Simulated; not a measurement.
# B$_{24}$N$_{23}$ (charge +2): single-point calculation (part 1 of 2)

- system: B$_{24}$N$_{23}$ (defect cell, 47 atoms in the cell, total charge +2)
- method: DFT PBE, scalar-relativistic, plane waves, PAW, spin-polarised

The structure derives from a Materials Project entry.

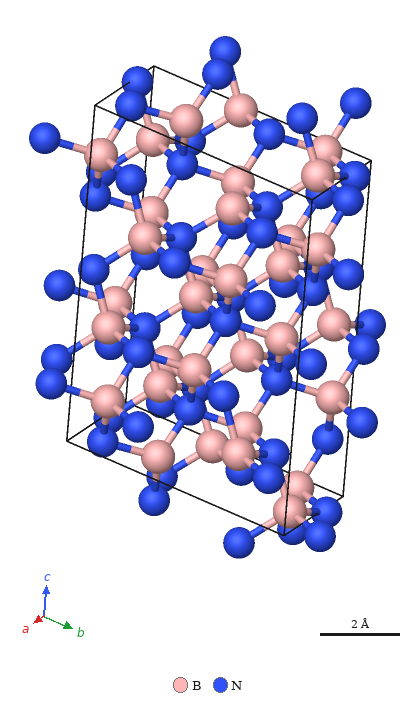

*The structure (ball-and-stick view of the cell of the calculation, seen slightly off an axis; bonded neighbours outside the cell are drawn too). An atom can appear more than once, as a periodic image.*

Near neighbours in the periodic cell (some may lie outside the picture): B has 3 N at 1.53 to 1.58 Å; B has 4 N at 1.55 to 1.60 Å; N has 4 B at 1.53 to 1.60 Å.

**The input**
```yaml
crystal:
  lattice:
    - [-3.830909, 2.211777, -4.226855]
    - [3.830909, -2.211777, -4.226855]
    - [-3.830909, -6.63533, 4.226855]
  atoms:
    - { symbol: B, position: [0.6568395637, 0.3263078435, 0.0051063072], spin: 0.17 }
    - { symbol: B, position: [0.1672044792, 0.8345754243, -0.0009718009] }
    - { symbol: B, position: [0.8326461615, 0.0041170343, 0.8338611941] }
    - { symbol: B, position: [0.3367366561, 0.4998028084, 0.833238058] }
    - { symbol: B, position: [0.001335702, 0.6677845537, 0.6655392761] }
    - { symbol: B, position: [0.5012315145, 0.1685602954, 0.6684335964] }
    - { symbol: B, position: [0.1663753198, 0.3331867605, 0.499292619] }
    - { symbol: B, position: [0.6664959562, 0.8334311431, 0.4996013688] }
    - { symbol: B, position: [0.3323802544, -0.0012383576, 0.3327755171] }
    - { symbol: B, position: [0.8308576183, 0.4985351976, 0.3319052394] }
    - { symbol: B, position: [0.4999597517, 0.6650045219, 0.1664838074] }
    - { symbol: B, position: [-0.0033882498, 0.166695418, 0.1646021283] }
    - { symbol: B, position: [0.5837152721, 0.913895891, -0.0006978669] }
    - { symbol: B, position: [0.0857418916, 0.4237666564, -0.002798903], spin: 0.2 }
    - { symbol: B, position: [0.7591824003, 0.5908294945, 0.8305466277], spin: 0.06 }
    - { symbol: B, position: [0.2493980452, 0.0846415016, 0.8332030566] }
    - { symbol: B, position: [0.9172698944, 0.2519185983, 0.6666086843] }
    - { symbol: B, position: [0.4185675772, 0.7500698732, 0.6662417206] }
    - { symbol: B, position: [0.0829609838, 0.9169131247, 0.498407198] }
    - { symbol: B, position: [0.5835485744, 0.4172535133, 0.4999686757] }
    - { symbol: B, position: [0.2481411531, 0.58277082, 0.3316087337] }
    - { symbol: B, position: [0.7503832571, 0.0817895449, 0.3323367031] }
    - { symbol: B, position: [0.4130568006, 0.2496435319, 0.1667286622] }
    - { symbol: B, position: [0.9159734659, 0.7459829276, 0.1622646233], spin: 0.2 }
    - { symbol: "N", position: [0.3530120689, 0.0203602127, -0.0005229248] }
    - { symbol: "N", position: [0.0174937352, 0.1932151844, 0.8341724304] }
    - { symbol: "N", position: [0.5260836334, 0.6855220595, 0.8347173477] }
    - { symbol: "N", position: [0.1877004313, 0.8542269688, 0.6656739609] }
    - { symbol: "N", position: [0.6902676581, 0.356341209, 0.6695599492] }
    - { symbol: "N", position: [0.3537694286, 0.5204541402, 0.4991138972] }
    - { symbol: "N", position: [0.8539370231, 0.0205026783, 0.499349589] }
    - { symbol: "N", position: [0.5191073187, 0.1855758576, 0.3328700906] }
    - { symbol: "N", position: [0.0176534885, 0.6838675896, 0.3286025897] }
    - { symbol: "N", position: [0.6877984329, 0.8478882927, 0.1635898616] }
    - { symbol: "N", position: [0.180278191, 0.3562755373, 0.1635873055] }
    - { symbol: "N", position: [0.7684644699, 0.1028737572, 6.90135e-05] }
    - { symbol: "N", position: [0.2719763897, 0.6053475157, -0.0007015427] }
    - { symbol: "N", position: [0.9391796487, 0.7748393345, 0.8314676004] }
    - { symbol: "N", position: [0.4375001728, 0.2710979942, 0.834212599] }
    - { symbol: "N", position: [0.1052716895, 0.4382664071, 0.6663922227] }
    - { symbol: "N", position: [0.6042204266, 0.9382403401, 0.6665439835] }
    - { symbol: "N", position: [0.2706432224, 0.1041684515, 0.4998022917] }
    - { symbol: "N", position: [0.7708041231, 0.6039388255, 0.4996683707] }
    - { symbol: "N", position: [0.4365122596, 0.7704681634, 0.3328903179] }
    - { symbol: "N", position: [0.9360776276, 0.2695386489, 0.3325333108] }
    - { symbol: "N", position: [0.5987617205, 0.435093369, 0.1687239953] }
    - { symbol: "N", position: [0.1023254063, 0.9355577896, 0.164818278] }
magnetization:
  spin_polarized: true
total_charge: 2
basis:
  ecutwfc: 420
  fft_grid_basis: typed
kpoints:
  mp_grid: { grid: [2, 2, 2] }
hamiltonian:
  xc: pbe
  pseudopotentials: { kind: paw }
scf:
  occupations: { method: gaussian, width: 0.05 }
output:
  forces: true
  stress: false
  eigenvalues: true
  bader: true
  write_density: true
  volumetric_format: npy
  populations: true
```

Hardware: 4 threads of Arm Neoverse V1, 24 GiB of memory available, shared host.

Launched with:
```bash
dft run input.yaml --threads 4 --pin off --max-ram 10240MiB --backend cpu --events-out ev --progress --plain --runs-dir out
```

**Output**
```
Engine: dft, aarch64-unknown-linux-gnu
Pseudopotentials: kind: paw
Pseudopotential: B, paw, valence charge 3, recommended cutoff 420 eV (normal), B.paw
Pseudopotential: N, paw, valence charge 5, recommended cutoff 420 eV (normal), N.paw
Functional definition: PBE
  parameter kappa = 0.804
  parameter beta = 0.06672455060314922
  exchange = pbe_x(kappa = kappa, mu = beta*pi^2/3)
  correlation = pbe_c(beta = beta)
Crystal: 47 atoms, lattice volume = 286.517 Å³
Basis set: ecut = 420 eV, 5613 PW (Γ), exchange–correlation on 90×90×120 points (8 copies of the dense FFT grid, shifted against one another)
Bands: 140, of which v1, the nominal top of the filled ones, is band 93 counted from 1 (92 counted from 0)
Symmetry: 1 space group operations
Space group: P1 (ITA 1), of the structure as read, at distance tolerance 6.6e-5 Å
Magnetic group: BNS 1.1 (UNI 1), of the structure as read, at distance tolerance 6.6e-5 Å
k-points: 8
Non-local potential: B, projectors of the file, l = 0: 2, l = 1: 2, l = 2: 1
Non-local potential: N, projectors of the file, l = 0: 2, l = 1: 2, l = 2: 1
PAW form: soft (Blöchl's): semilocal exchange-correlation on the pseudo side does not see the compensation charge
PAW one-centre angular grid: B, 110 points (default); XC on 64 Gauss nodes
PAW one-centre angular grid: N, 110 points (default); XC on 64 Gauss nodes
Initial density: superposition of atomic densities (chi_scale 0.1, normalization cell, long waves kept (reshape's long-wave potential 0.16 eV rms))
Starting moments: Σ|m| = 0.63 μB on 4 of 47 sites
Initial wavefunctions: pseudopotential atomic-orbital guess
Functional: x = pbe(κ = 0.804, μ = 0.2195149727645171), c = pbe(β = 0.06672455060314922)
SCF iter   1: F=—  HF=-12665.304493 eV  |F-HF|=—  |Δ(HF+E_count)|=         —  Δρ=7.66e-2 (↑7.64e-2 ↓7.66e-2)  dr2=6.08e1  dr2_m=3.31e-2  M=0.778 μB ∫|m|=0.789 μB  β_m=0.30  ethr=3.10e-3  ⟨swp⟩=6.0  Hψ=8727  notcnv=0  defer=478
preconditioner: auto → Resta (q_TF=auto, 2.536 Å⁻¹)  ε∞=3.9  [insulator: Δε(μ)=0.088 eV  Ē_g=17.656 eV  σ=0.050 eV  W_gap=0.71  n_scr=78 (ndim 8)  ℏωp=29.8 eV  f_vac=0.000  D(μ)=5.92/eV (n_scr^D=32)  ε∞_Penn≈3.9]
spin=Collinear: Resta preconditioning applied to the charge; magnetization (m = ρ↑ − ρ↓) channel mixes plain (no charge-response kernel on spin).
SCF iter   2: F=—  HF=-12652.165189 eV  |F-HF|=—  |Δ(HF+E_count)|=    1.31e1  Δρ=4.54e-2 (↑4.54e-2 ↓4.54e-2)  dr2=2.01e1  dr2_m=1.50e-2  M=0.782 μB ∫|m|=0.792 μB  β_m=0.30  ethr=3.10e-3  ⟨swp⟩=2.1  Hψ=4118  notcnv=0  defer=626
spin-set hold released at iteration 2 (site moments show no strong build): the magnetisation degrees of freedom join the quasi-Newton model from the next iteration; the mixer history was kept
SCF iter   3: F=—  HF=-12647.403406 eV  |F-HF|=—  |Δ(HF+E_count)|=    4.76e0  Δρ=2.18e-2 (↑2.08e-2 ↓2.18e-2)  dr2=3.83e0  dr2_m=2.12e-2  M=0.038 μB ∫|m|=0.149 μB  β_m=0.30  ethr=3.10e-3  ⟨swp⟩=3.1  Hψ=3801  notcnv=0  defer=626
SCF iter   4: F=—  HF=-12646.863494 eV  |F-HF|=—  |Δ(HF+E_count)|=   5.40e-1  Δρ=1.27e-2 (↑1.23e-2 ↓1.27e-2)  dr2=1.24e0  dr2_m=5.34e-3  M=0.108 μB ∫|m|=0.144 μB  β_m=0.49  ethr=2.07e-3  ⟨swp⟩=2.3  Hψ=2719  notcnv=0  defer=626
SCF iter   5: F=—  HF=-12646.730958 eV  |F-HF|=—  |Δ(HF+E_count)|=   1.33e-1  Δρ=2.12e-3 (↑2.12e-3 ↓1.97e-3)  dr2=5.47e-2  dr2_m=5.00e-4  M=0.001 μB ∫|m|=0.037 μB  β_m=0.63  ethr=6.69e-4  ⟨swp⟩=3.7  Hψ=3327  notcnv=0  defer=626
SCF iter   6: F=—  HF=-12646.743187 eV  |F-HF|=—  |Δ(HF+E_count)|=   1.22e-2  Δρ=8.07e-4 (↑7.69e-4 ↓8.07e-4)  dr2=4.72e-3  dr2_m=1.86e-4  M=-0.009 μB ∫|m|=0.023 μB  β_m=0.71  ethr=2.96e-5  ⟨swp⟩=2.6  Hψ=3171  notcnv=0  defer=626
SCF iter   7: F=—  HF=-12646.747399 eV  |F-HF|=—  |Δ(HF+E_count)|=   4.21e-3  Δρ=2.23e-4 (↑2.03e-4 ↓2.23e-4)  dr2=1.85e-4  dr2_m=4.38e-5  M=-0.009 μB ∫|m|=0.014 μB  β_m=0.86  ethr=2.55e-6  ⟨swp⟩=2.0  Hψ=3094  notcnv=0  defer=626
SCF iter   8: F=—  HF=-12646.747739 eV  |F-HF|=—  |Δ(HF+E_count)|=   3.40e-4  Δρ=6.30e-5 (↑5.88e-5 ↓6.30e-5)  dr2=2.83e-5  dr2_m=1.91e-6  M=-0.002 μB ∫|m|=0.004 μB  β_m=0.82  ethr=9.99e-8  ⟨swp⟩=2.0  Hψ=3155  notcnv=0  defer=626
SCF iter   9: F=—  HF=-12646.747690 eV  |F-HF|=—  |Δ(HF+E_count)|=   4.90e-5  Δρ=2.09e-5 (↑2.09e-5 ↓1.87e-5)  dr2=2.76e-6  dr2_m=3.59e-7  M=-0.001 μB ∫|m|=0.002 μB  β_m=0.81  ethr=1.53e-8  ⟨swp⟩=2.0  Hψ=3326  notcnv=0  defer=626
SCF iter  10: F=—  HF=-12646.747691 eV  |F-HF|=—  |Δ(HF+E_count)|=   6.26e-7  Δρ=7.49e-6 (↑7.49e-6 ↓6.61e-6)  dr2=1.72e-7  dr2_m=7.48e-8  M=-0.000 μB ∫|m|=0.001 μB  β_m=0.85  ethr=1.49e-9  ⟨swp⟩=2.0  Hψ=3071  notcnv=0  defer=626
SCF iter  11: F=—  HF=-12646.747691 eV  |F-HF|=—  |Δ(HF+E_count)|=   1.85e-7  Δρ=1.37e-6 (↑1.30e-6 ↓1.37e-6)  dr2=4.34e-9  dr2_m=3.57e-9  M=-0.000 μB ∫|m|=0.000 μB  β_m=0.93  ethr=5.41e-11  ⟨swp⟩=16.6  Hψ=13485  notcnv=0
SCF iter  12: F=—  HF=-12646.747691 eV  |F-HF|=—  |Δ(HF+E_count)|=   6.94e-9  Δρ=5.78e-7 (↑5.78e-7 ↓4.72e-7)  dr2=1.64e-9  dr2_m=3.32e-10  M=-0.000 μB ∫|m|=0.000 μB  β_m=0.89  ethr=2.35e-12  ⟨swp⟩=3.1  Hψ=4713  notcnv=0
SCF iter  13: F=-12646.747691 eV  HF=-12646.747691 eV  |F-HF|=1.15e-10  |Δ(HF+E_count)|=  1.82e-10  Δρ=2.03e-7 (↑2.03e-7 ↓1.66e-7)  dr2=2.10e-10  dr2_m=4.08e-11  M=-0.000 μB ∫|m|=0.000 μB  ethr=1.00e-12  ⟨swp⟩=2.1  Hψ=3855  notcnv=0
SCF 1 converged in 13 iterations: F = -12646.747691 eV  dr2 = 2.10e-10
  greatest PAW one-centre occupation: 0.790 electrons in one spin orbital (limit 2), on the N atom at site 45 (counted from 0), in its partial waves of l = 0
```

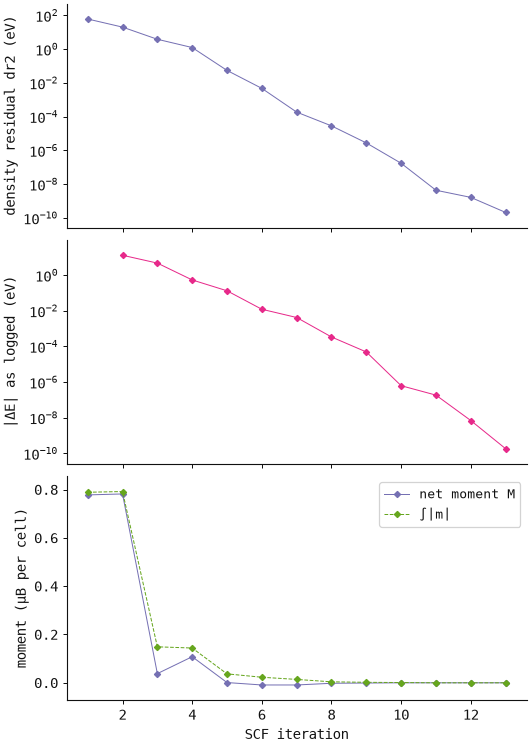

*Convergence of the self-consistent field: density residual dr2, size of the energy change and magnetic moment against the SCF iteration.*

The residual falls at every step. The net moment goes from 0.8 to 0.0 μB per cell, and ∫|m| falls to zero.

```
WARN: the starting moments were not kept: the SCF closed with an absolute magnetisation of 2.2e-5 μB, where they sum to 0.63 μB in size (4 sites). That is at most 0.1 of that sum. Measured as dr2_m measures the in/out step, that magnetisation stands 1.6e-11 eV from none, at or under the dr2_threshold of 1.0e-7 eV: it is no larger than a step whose dr2_m would equal this threshold. The system may hold no moment; this SCF shows only that its start led to no more than that. To try another start: raise the starting moments (crystal.atoms[].spin, magnetization.per_species, magnetization.initial_magnetization, or on a non-collinear deck that types none of these the spinor_matrix: blocks that start its atoms; where the total moment is fixed, keep their sum and leave initial_magnetization as it is; typed ones take the place of any that the run laid by itself, positive ones on a crystal's lanthanoids without a Hubbard term where scf.initial_density.shell_occupations: [] is typed) or, if the notice of its spin-set hold's release reads "site moments contracting" or "site moments show no strong build", lengthen the hold (scf.mixing.spin_hold: { on: { confirm: 4 } }). Each may lead to a state that holds a moment. A second SCF, from the converged charge density, with the starting moments and any scf.initial_density.shell_occupations laid on it anew, would have followed, and was not run: the deck does not ask for one (magnetization.retry_lost_moments is false, the default). To let it run, set magnetization.retry_lost_moments: true and run the deck again, where that key's refused combinations let it; where memory then withholds it, that run's warning says so.
SCF converged after 13 iterations
Magnetization: -0.0000 μB (92.5000 up, 92.5000 down)
Absolute magnetization: 0.0000 μB (∫|ρ↑−ρ↓|, with the PAW one-centre terms)
Spin contamination: 0.0000 ħ² per cell (⟨S²⟩ above its minimum at these occupations)
Per-site moments (μB) at R_I (Å): [(3.7300072206171635e-7, 0.6315618893238338), (8.795978742978686e-8, 0.6459732687615697), (8.483187393734867e-8, 0.6454708128721838), (1.0193148350676016e-7, 0.641839391860199), (1.3555311765820744e-7, 0.6441101161064567), (1.4114623356303978e-7, 0.6446532337130113), (1.6115869844010753e-7, 0.6457146779336239), (1.629116664391202e-7, 0.6468316368185327), (1.8140870377089227e-7, 0.6441229368078921), (1.746621310324855e-7, 0.6433862380835988), (1.3580703049739828e-7, 0.6433337344897254), (1.311091210518533e-7, 0.6400671847169533), (7.725628679999746e-8, 0.6422334985277799), (3.234885938472777e-7, 0.6377487274872514), (-7.566432260774448e-7, 0.6331178804240564), (1.2490608764276973e-7, 0.6473057751658501), (1.356485136811452e-7, 0.6425387260476373), (1.3999462209171885e-7, 0.6470743848523766), (2.580266668563392e-7, 0.645693468520529), (2.0584324272550598e-7, 0.6459331703829055), (1.9291393723398603e-7, 0.6436642446710876), (1.9980549195470935e-7, 0.6452911190602205), (1.6060409158016342e-7, 0.6436891949819067), (3.026391362116716e-7, 0.6420902607430333), (-2.0090464531729065e-7, 0.6471190853588952), (-2.3456354094096825e-7, 0.6397138507515048), (4.031977171195535e-8, 0.6422334985277799), (-5.415512383422338e-7, 0.6484314522985505), (-2.930666345815284e-7, 0.6417281607807996), (-5.784601926373755e-7, 0.6459331703829055), (-5.990497782934385e-7, 0.6452911190602205), (-6.094999926664062e-7, 0.6472573220143963), (-5.975373694095376e-7, 0.6438630968719061), (-3.3804160229731874e-7, 0.6420902607430333), (-2.3018787888072276e-7, 0.6436642446710876), (-2.549594109605403e-7, 0.6393007294591582), (-3.366498911128218e-7, 0.6377487274872514), (-2.3541608775953947e-8, 0.6331178804240564), (-2.563108924603491e-7, 0.641839391860199), (-4.0494486817889595e-7, 0.6457146779336239), (-3.838756642868548e-7, 0.6454708128721838), (-5.48852758776353e-7, 0.6461818489148338), (-5.309218511261028e-7, 0.6461698114723824), (-4.4357405011584416e-7, 0.6441229368078921), (-4.3090661461454065e-7, 0.6469472764885534), (-2.231901287009642e-7, 0.6315618893238338), (-3.403363986092292e-7, 0.6459732687615697)]
Free energy (F): -12646.747691 eV
Harris-Foulkes:  -12646.747691 eV  (|F-HF|=1.15e-10)
Internal energy: -12646.742123 eV  (E = F + TS)
E sigma→0 (E₀):  -12646.744907 eV
Entropy (-TS):   -0.005568 eV (-0.118 meV/atom)
Fermi energy:    10.271801 eV
--- Per-component energies (eV) ---
  E_band       = 529.705256
  E_kinetic    = 4237.523415
  E_local      = -4341.273813  (includes V_loc(G=0)·N_el)
  E_nonlocal   = 1306.002038
  E_hartree    = 1254.422617
  E_xc         = -2148.794636
  E_vxc        = -2668.867319  (∫ρ·V_xc dr)
  E_paw        = -4821.112997  (= ΣΔE_a)
  E_vpaw       = -512.526332  (= ΣTr[D̂ρ^β])
  E_aug_tail   = 0.002310  (compensation charges beyond the density's cutoff)
  E_ewald      = -8133.511057
  E_smearing   = -0.005568  (= −TS)
  E_closure    = -0.000000  (closes the sum)
  E_deformation_potential = 40.354270  (in the stress; not in F)
  Σ components = -12646.747691   (vs F -12646.747691, Δ=0.00e0)
```

Time and hardware: the run behind this (47 atoms in its input) took 2.7 min of wall time on 4 threads of Arm Neoverse V1. The machine was shared, and the program was a development build.
